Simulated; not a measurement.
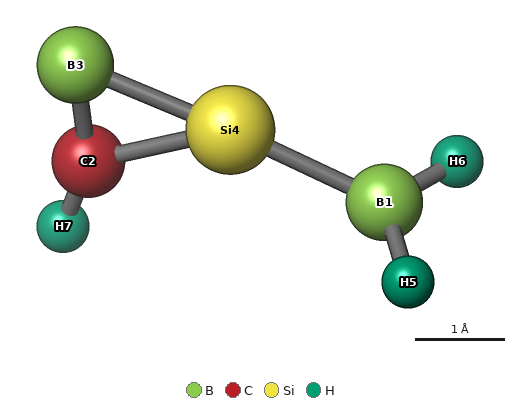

**Figure 1.** The structure as given in the input (ball-and-stick view, seen at a tilt; atoms are numbered from 1 in the order of the input).

## CH3B2Si: geometry relaxation

CH3B2Si, multiplicity 2, computed with UKS PBE0-D4/def2-TZVP.

Figures and captions count atoms from 1; the log counts them from 0 in places.

## Output
```
Functional definition: PBE0
  name "PBE0"
  cite "Adamo & Barone, J. Chem. Phys. 110, 6158 (1999) doi:10.1063/1.478522"
  cite "Perdew, Burke & Ernzerhof, Phys. Rev. Lett. 77, 3865 (1996) doi:10.1103/PhysRevLett.77.3865"
  parent pbe
  parameter a = 0.25
  parameter kappa = 0.804
  parameter beta = 0.06672455060314922
  exchange = (1 - a)*pbe_x(kappa = kappa, mu = beta*pi^2/3) + a*exact_x
  correlation = pbe_c(beta = beta)
918 factors; their error is unknown
mean field evaluation 1: about -10297.5456 eV, gradient 3.9e1 eV
mean field evaluation 2: about -10283.3429 eV, gradient 5.7e1 eV
mean field evaluation 4: about -10305.0974 eV, gradient 6.7e0 eV
mean field evaluation 8: about -10305.4796 eV, gradient 1.8e-1 eV
mean field evaluation 16: about -10305.5077 eV, gradient 2.7e-3 eV
mean field -10305.50773329 eV, -378.7204238744 hartree, gradient 3.3e-5 eV, S^2 0.800775; 0 other end points of the search recorded, 0 dependent functions left out
the calculation of the forces begins
reference -10305.50776731 eV, -378.7204251246 hartree; 17, 16 occupied and 131, 132 virtual orbitals, 918 factors
relax step   1: F+E_penalty+E_count = -10305.63777002 eV  Δ(F+E_penalty+E_count) = +0.000e0 eV  max|allowed force component| = 8.411e-1 eV/Å  Δτ_max = 0.0000 Å  (38 SCF iters, accepted)
these checks for a lower state are left out or cut short: starts, cluster_reference, orbital_swaps, neighbouring_geometries, increment
918 factors; their error is unknown
mean field -10305.53707027 eV, -378.7215019884 hartree, gradient 2.0e-5 eV, S^2 0.800465; 0 other end points of the search recorded, 0 dependent functions left out
the calculation of the forces begins
reference -10305.53710419 eV, -378.7215032350 hartree; 17, 16 occupied and 131, 132 virtual orbitals, 918 factors
relax step   2: F+E_penalty+E_count = -10305.66746515 eV  Δ(F+E_penalty+E_count) = -2.970e-2 eV  max|allowed force component| = 3.298e-1 eV/Å  Δτ_max = 0.0205 Å  (41 SCF iters, accepted)
these checks for a lower state are left out or cut short: starts, cluster_reference, orbital_swaps, neighbouring_geometries, increment
918 factors; their error is unknown
mean field evaluation 32: about -10305.5144 eV, gradient 3.7e-3 eV
mean field -10305.54138892 eV, -378.7216606959 hartree, gradient 2.1e-5 eV, S^2 0.799916; 0 other end points of the search recorded, 0 dependent functions left out
the calculation of the forces begins
reference -10305.54142277 eV, -378.7216619401 hartree; 17, 16 occupied and 131, 132 virtual orbitals, 918 factors
relax step   3: F+E_penalty+E_count = -10305.67205537 eV  Δ(F+E_penalty+E_count) = -4.590e-3 eV  max|allowed force component| = 5.044e-2 eV/Å  Δτ_max = 0.0148 Å  (40 SCF iters, accepted)
these checks for a lower state are left out or cut short: starts, cluster_reference, orbital_swaps, neighbouring_geometries, increment
918 factors; their error is unknown
mean field -10305.54176135 eV, -378.7216743824 hartree, gradient 2.3e-5 eV, S^2 0.799849; 0 other end points of the search recorded, 0 dependent functions left out
the calculation of the forces begins
reference -10305.54179521 eV, -378.7216756270 hartree; 17, 16 occupied and 131, 132 virtual orbitals, 918 factors
relax step   4: F+E_penalty+E_count = -10305.67245347 eV  Δ(F+E_penalty+E_count) = -3.981e-4 eV  max|allowed force component| = 2.053e-2 eV/Å  Δτ_max = 0.0085 Å  (40 SCF iters, accepted)
these checks for a lower state are left out or cut short: starts, cluster_reference, orbital_swaps, neighbouring_geometries, increment
918 factors; their error is unknown
mean field -10305.54211741 eV, -378.7216874676 hartree, gradient 2.0e-5 eV, S^2 0.799971; 0 other end points of the search recorded, 0 dependent functions left out
the calculation of the forces begins
reference -10305.54215130 eV, -378.7216887130 hartree; 17, 16 occupied and 131, 132 virtual orbitals, 918 factors
relax step   5: F+E_penalty+E_count = -10305.67269975 eV  Δ(F+E_penalty+E_count) = -2.463e-4 eV  max|allowed force component| = 1.576e-2 eV/Å  Δτ_max = 0.0135 Å  (40 SCF iters, accepted)
these checks for a lower state are left out or cut short: starts, cluster_reference, orbital_swaps, neighbouring_geometries, increment
918 factors; their error is unknown
mean field -10305.54226373 eV, -378.7216928447 hartree, gradient 2.6e-5 eV, S^2 0.800046; 0 other end points of the search recorded, 0 dependent functions left out
the calculation of the forces begins
reference -10305.54229763 eV, -378.7216940906 hartree; 17, 16 occupied and 131, 132 virtual orbitals, 918 factors
relax step   6: F+E_penalty+E_count = -10305.67277675 eV  Δ(F+E_penalty+E_count) = -7.700e-5 eV  max|allowed force component| = 5.136e-3 eV/Å  Δτ_max = 0.0109 Å  (39 SCF iters, accepted)
these checks for a lower state are left out or cut short: starts, cluster_reference, orbital_swaps, neighbouring_geometries, increment
918 factors; their error is unknown
mean field evaluation 64: about -10305.5423 eV, gradient 1.7e-5 eV
mean field -10305.54227066 eV, -378.7216930992 hartree, gradient 1.7e-5 eV, S^2 0.800065; 0 other end points of the search recorded, 0 dependent functions left out
the calculation of the forces begins
reference -10305.54230456 eV, -378.7216943451 hartree; 17, 16 occupied and 131, 132 virtual orbitals, 918 factors
relax step   7: F+E_penalty+E_count = -10305.67278148 eV  Δ(F+E_penalty+E_count) = -4.727e-6 eV  max|allowed force component| = 8.612e-4 eV/Å  Δτ_max = 0.0014 Å  (30 SCF iters, accepted)
```

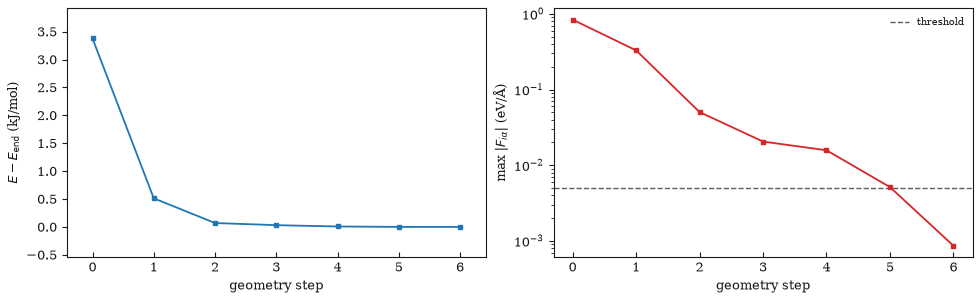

**Figure 2.** Progress of the relaxation, step by step (the first geometry is step 0 here and step 1 in the log).

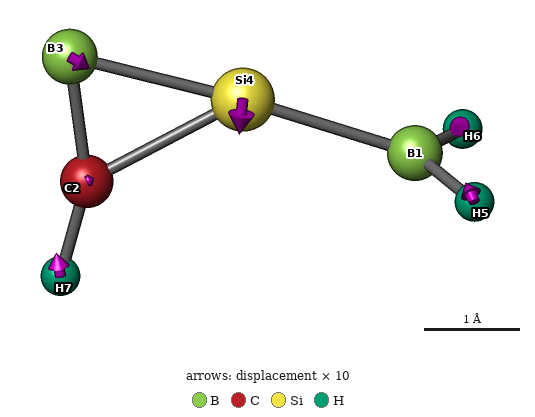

**Figure 3.** The starting structure with the displacements as pink arrows, magnified 10 times (ball-and-stick view, seen at a tilt). The two geometries are laid on each other by the best rigid fit. Over 6 geometry steps the energy falls by 3.38 kJ/mol. Largest force component: 0.84 eV/Å at the start, 0.00086 eV/Å at the end. Si4 moves most after the best rigid fit: 0.040 Å. Largest moves by element: Si 0.040 Å, H 0.027 Å, B 0.026 Å, C 0.009 Å. Distances before and after: C2–Si4 1.868 → 1.838 Å, B1–H5 1.214 → 1.193 Å, C2–B3 1.422 → 1.403 Å, C2–H7 1.098 → 1.079 Å. Among the angles that change: B1–Si4–C2 132.1° → 134.2°. (Atoms are counted from 1 in the order of the input.)

```
918 factors; their error is unknown
mean field -10305.54227066 eV, -378.7216930992 hartree, gradient 1.7e-5 eV, S^2 0.800065; 1 other end points of the search recorded, 0 dependent functions left out
the calculation of the forces begins
reference -10305.54230456 eV, -378.7216943451 hartree; 17, 16 occupied and 131, 132 virtual orbitals, 918 factors
Total energy: -10305.67281538 eV, -378.7264905294 hartree
Atom 0 at    -0.624885     1.448588    -0.390068 Å, force    -0.000270     0.000314    -0.000361 eV/Å
Atom 1 at     0.689058    -1.663468     0.339672 Å, force    -0.000187     0.000467    -0.000038 eV/Å
Atom 2 at     0.922011    -1.329426     1.682458 Å, force     0.000044    -0.000167    -0.000001 eV/Å
Atom 3 at     0.155176     0.062629     0.675545 Å, force     0.000415    -0.000861     0.000133 eV/Å
Atom 4 at     0.094166     2.240291    -0.919251 Å, force     0.000142     0.000195    -0.000027 eV/Å
Atom 5 at    -1.813286     1.552637    -0.417259 Å, force    -0.000226     0.000091     0.000041 eV/Å
Atom 6 at     0.675984    -2.275684    -0.548681 Å, force     0.000083    -0.000039     0.000252 eV/Å
Dipole moment:    -0.037632    -0.040309    -0.198205 e Å
```

## Trajectory as extended XYZ (Å, eV, eV/Å), 7 frames, from step=1 to step=7
```
7
Properties=species:S:1:pos:R:3:forces:R:3 step=1 energy=-10305.63777
B    -0.6258    1.4534   -0.3869   -0.1200   0.2120  -0.1688
C     0.6917   -1.6715    0.3384   -0.0270   0.3031   0.3111
B     0.9316   -1.3436    1.7017   -0.2032  -0.0479  -0.8411
Si    0.1586    0.0796    0.7116    0.1491  -0.4933  -0.1047
H     0.1063    2.2488   -0.9399   -0.2930  -0.3052   0.2319
H    -1.8356    1.5495   -0.4279    0.4808  -0.0269   0.0277
H     0.6715   -2.2806   -0.5746    0.0133   0.3582   0.5438
7
Properties=species:S:1:pos:R:3:forces:R:3 step=2 energy=-10305.66747
B    -0.6243    1.4429   -0.3953   -0.0240   0.0761   0.0112
C     0.6887   -1.6630    0.3387   -0.0257   0.2041   0.1838
B     0.9279   -1.3415    1.6898   -0.0954   0.0252  -0.3298
Si    0.1577    0.0757    0.7026    0.0882  -0.2818  -0.0499
H     0.0979    2.2382   -0.9279   -0.0808  -0.0975   0.0500
H    -1.8184    1.5477   -0.4230    0.1342  -0.0201  -0.0069
H     0.6686   -2.2644   -0.5624    0.0035   0.0940   0.1416
7
Properties=species:S:1:pos:R:3:forces:R:3 step=3 energy=-10305.67205
B    -0.6219    1.4446   -0.3842    0.0088  -0.0426  -0.0246
C     0.6854   -1.6542    0.3384   -0.0192   0.0326  -0.0296
B     0.9255   -1.3396    1.6825   -0.0021   0.0427   0.0504
Si    0.1583    0.0721    0.7005    0.0172  -0.0466   0.0023
H     0.0966    2.2252   -0.9288    0.0109   0.0231   0.0099
H    -1.8100    1.5380   -0.4267   -0.0166   0.0130   0.0171
H     0.6643   -2.2506   -0.5593    0.0010  -0.0222  -0.0255
7
Properties=species:S:1:pos:R:3:forces:R:3 step=4 energy=-10305.67245
B    -0.6220    1.4399   -0.3912   -0.0003   0.0144   0.0187
C     0.6857   -1.6549    0.3386   -0.0031   0.0031  -0.0074
B     0.9244   -1.3360    1.6830    0.0056  -0.0003   0.0205
Si    0.1579    0.0702    0.6961   -0.0016  -0.0084  -0.0175
H     0.0968    2.2291   -0.9241    0.0010   0.0009  -0.0065
H    -1.8104    1.5416   -0.4220   -0.0040  -0.0010  -0.0053
H     0.6659   -2.2543   -0.5579    0.0024  -0.0087  -0.0025
7
Properties=species:S:1:pos:R:3:forces:R:3 step=5 energy=-10305.67270
B    -0.6235    1.4455   -0.3892   -0.0013   0.0018  -0.0027
C     0.6876   -1.6598    0.3391   -0.0058   0.0117  -0.0058
B     0.9233   -1.3331    1.6826    0.0017   0.0048   0.0128
Si    0.1566    0.0666    0.6861    0.0034  -0.0158  -0.0088
H     0.0952    2.2349   -0.9224    0.0000  -0.0002   0.0031
H    -1.8121    1.5473   -0.4205    0.0015   0.0004   0.0027
H     0.6712   -2.2659   -0.5532    0.0007  -0.0027  -0.0012
7
Properties=species:S:1:pos:R:3:forces:R:3 step=6 energy=-10305.67278
B    -0.6247    1.4486   -0.3896   -0.0011  -0.0001  -0.0043
C     0.6890   -1.6633    0.3396   -0.0020   0.0051  -0.0007
B     0.9222   -1.3298    1.6824    0.0008  -0.0010   0.0017
Si    0.1554    0.0631    0.6768    0.0007  -0.0042  -0.0032
H     0.0941    2.2399   -0.9198   -0.0001  -0.0010   0.0026
H    -1.8132    1.5522   -0.4179    0.0018  -0.0003   0.0021
H     0.6755   -2.2750   -0.5492    0.0000   0.0014   0.0018
7
Properties=species:S:1:pos:R:3:forces:R:3 step=7 energy=-10305.67278
B    -0.6249    1.4486   -0.3901   -0.0003   0.0003  -0.0004
C     0.6891   -1.6635    0.3397   -0.0002   0.0005   0.0000
B     0.9220   -1.3294    1.6825    0.0000  -0.0002   0.0000
Si    0.1552    0.0626    0.6755    0.0004  -0.0009   0.0001
H     0.0942    2.2403   -0.9193    0.0001   0.0002   0.0000
H    -1.8133    1.5526   -0.4173   -0.0002   0.0001   0.0000
H     0.6760   -2.2757   -0.5487    0.0001   0.0000   0.0003
```

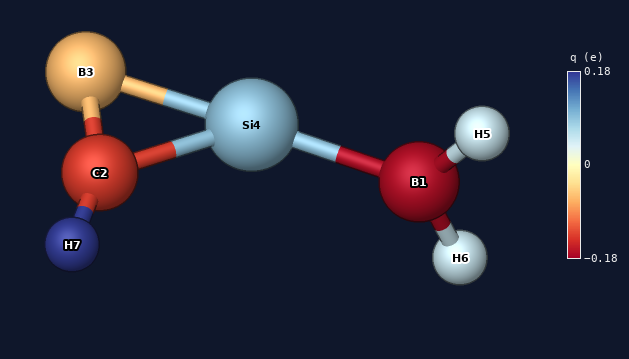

**Figure 4.** Mulliken charges, as the colour of each atom (ball-and-stick view, seen at a tilt; atoms are numbered from 1 in the order of the input). By element: B −0.17 to −0.06, C −0.14, Si +0.09 and H +0.05 to +0.17 e.

This output came from the following input.

## Input
```yaml
crystal:
  periodic: [false, false, false]
  atoms:
    - {symbol: B, position_ang: [-0.625841, 1.453364, -0.386872]}
    - {symbol: C, position_ang: [0.691722, -1.671500, 0.338438]}
    - {symbol: B, position_ang: [0.931604, -1.343628, 1.701675]}
    - {symbol: Si, position_ang: [0.158648, 0.079650, 0.711599]}
    - {symbol: H, position_ang: [0.106275, 2.248804, -0.939888]}
    - {symbol: H, position_ang: [-1.835638, 1.549460, -0.427892]}
    - {symbol: H, position_ang: [0.671454, -2.280583, -0.574645]}
basis:
  gaussian: {orbitals: def2-TZVP}
magnetization: {spin_polarized: true, initial_magnetization: 1}
hamiltonian: {xc: pbe0, dispersion: d4}
relax: {f_tol: 0.005, max_steps: 200}
```

Run as:
```bash
dft run in.yaml --threads 2 --pin off --events-out ev --progress --plain --max-ram 4352MiB
```

## Summary

- outcome: converged
- total energy: −10305.6728 eV
- mean-field energy: −10305.5423 eV
- dispersion energy: −0.1305 eV
- ⟨S²⟩: 0.800
- SCF solution under orbital rotations: stable
- largest force (length of the vector) at the end: 0.001 eV/Å
- dipole moment: 0.99 D
- hardware: 2 threads of Arm Neoverse V2, 23 GiB of memory available, shared host
- wall time: 30 s (CPU time 59 s)
- peak memory: 0.34 GiB
